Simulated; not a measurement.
## Run report: CH4BClSi, single-point calculation

- system: CH4BClSi
- method: RKS r2SCAN-D4/def2-TZVPP

The geometry comes from this level: PBE0-D4/def2-TZVP.

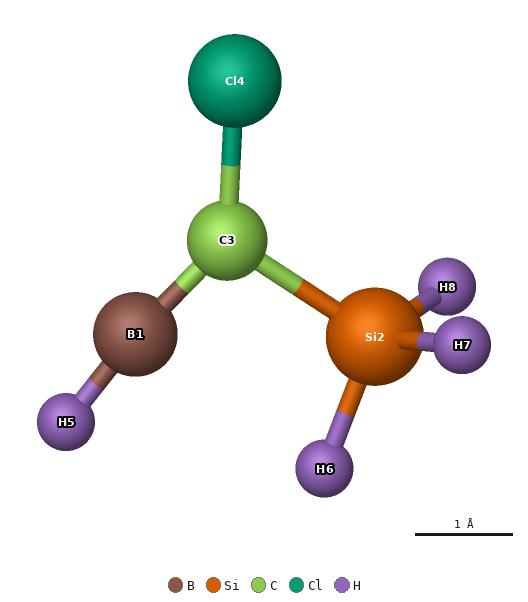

*The input geometry (ball-and-stick view, seen at a tilt; atoms are numbered from 1 in the order of the input).*

**Summary**

```tsv
quantity	value
outcome	converged
total energy	−22175.1884 eV
mean-field energy	−22175.1433 eV
dispersion energy	−0.0451 eV
SCF solution under orbital rotations	stable
hardware	2 threads of Arm Neoverse V2, 23 GiB of memory available, shared host
wall time	4.9 s (CPU time 9.4 s)
peak memory	0.25 GiB
```

**The input**
```yaml
crystal:
  periodic: [false, false, false]
  atoms:
    - {symbol: B, position_ang: [-0.568682, 1.323786, -0.500852]}
    - {symbol: Si, position_ang: [0.564244, -0.574638, 0.638288]}
    - {symbol: C, position_ang: [-0.555946, -0.027820, -0.743497]}
    - {symbol: Cl, position_ang: [-1.229138, -1.138753, -1.850384]}
    - {symbol: H, position_ang: [-0.504094, 2.455950, -0.197743]}
    - {symbol: H, position_ang: [0.913804, 0.696368, 1.346770]}
    - {symbol: H, position_ang: [1.810062, -1.208276, 0.135909]}
    - {symbol: H, position_ang: [-0.119376, -1.487857, 1.589415]}
basis:
  gaussian: {orbitals: def2-TZVPP}
hamiltonian: {xc: r2scan, dispersion: d4}
```

Launch command:
```bash
dft run in.yaml --threads 2 --pin off --events-out ev --progress --plain --max-ram 4352MiB
```

**What the program printed**
```
Functional definition: r2SCAN
  name "r2SCAN"
  cite "Furness, Kaplan, Ning, Perdew & Sun, J. Phys. Chem. Lett. 11, 8208 (2020) doi:10.1021/acs.jpclett.0c02405"
  cite "Furness, Kaplan, Ning, Perdew & Sun, J. Phys. Chem. Lett. 11, 9248 (2020) doi:10.1021/acs.jpclett.0c03077"
  parent r2scan
  parameter k0 = 0.174
  parameter k1 = 0.065
  parameter a1 = 4.9479
  exchange = r2scan_x(k0 = k0, k1 = k1, a1 = a1)
  correlation = r2scan_c
1167 factors; their error is unknown
mean field evaluation 1: about -22168.0990 eV, gradient 5.4e1 eV
mean field evaluation 2: about -22150.7681 eV, gradient 9.1e1 eV
mean field evaluation 4: about -22174.8220 eV, gradient 1.1e1 eV
mean field evaluation 8: about -22175.1432 eV, gradient 3.0e-1 eV
mean field evaluation 16: about -22175.1433 eV, gradient 5.0e-5 eV
mean field -22175.14327678 eV, -814.9214845695 hartree, gradient 5.0e-5 eV, S^2 0.000000; 0 other end points of the search recorded, 0 dependent functions left out
reference -22175.14329004 eV, -814.9214850571 hartree; 23, 23 occupied and 179, 179 virtual orbitals, 1167 factors
Total energy: -22175.18842208 eV, -814.9231436287 hartree
```
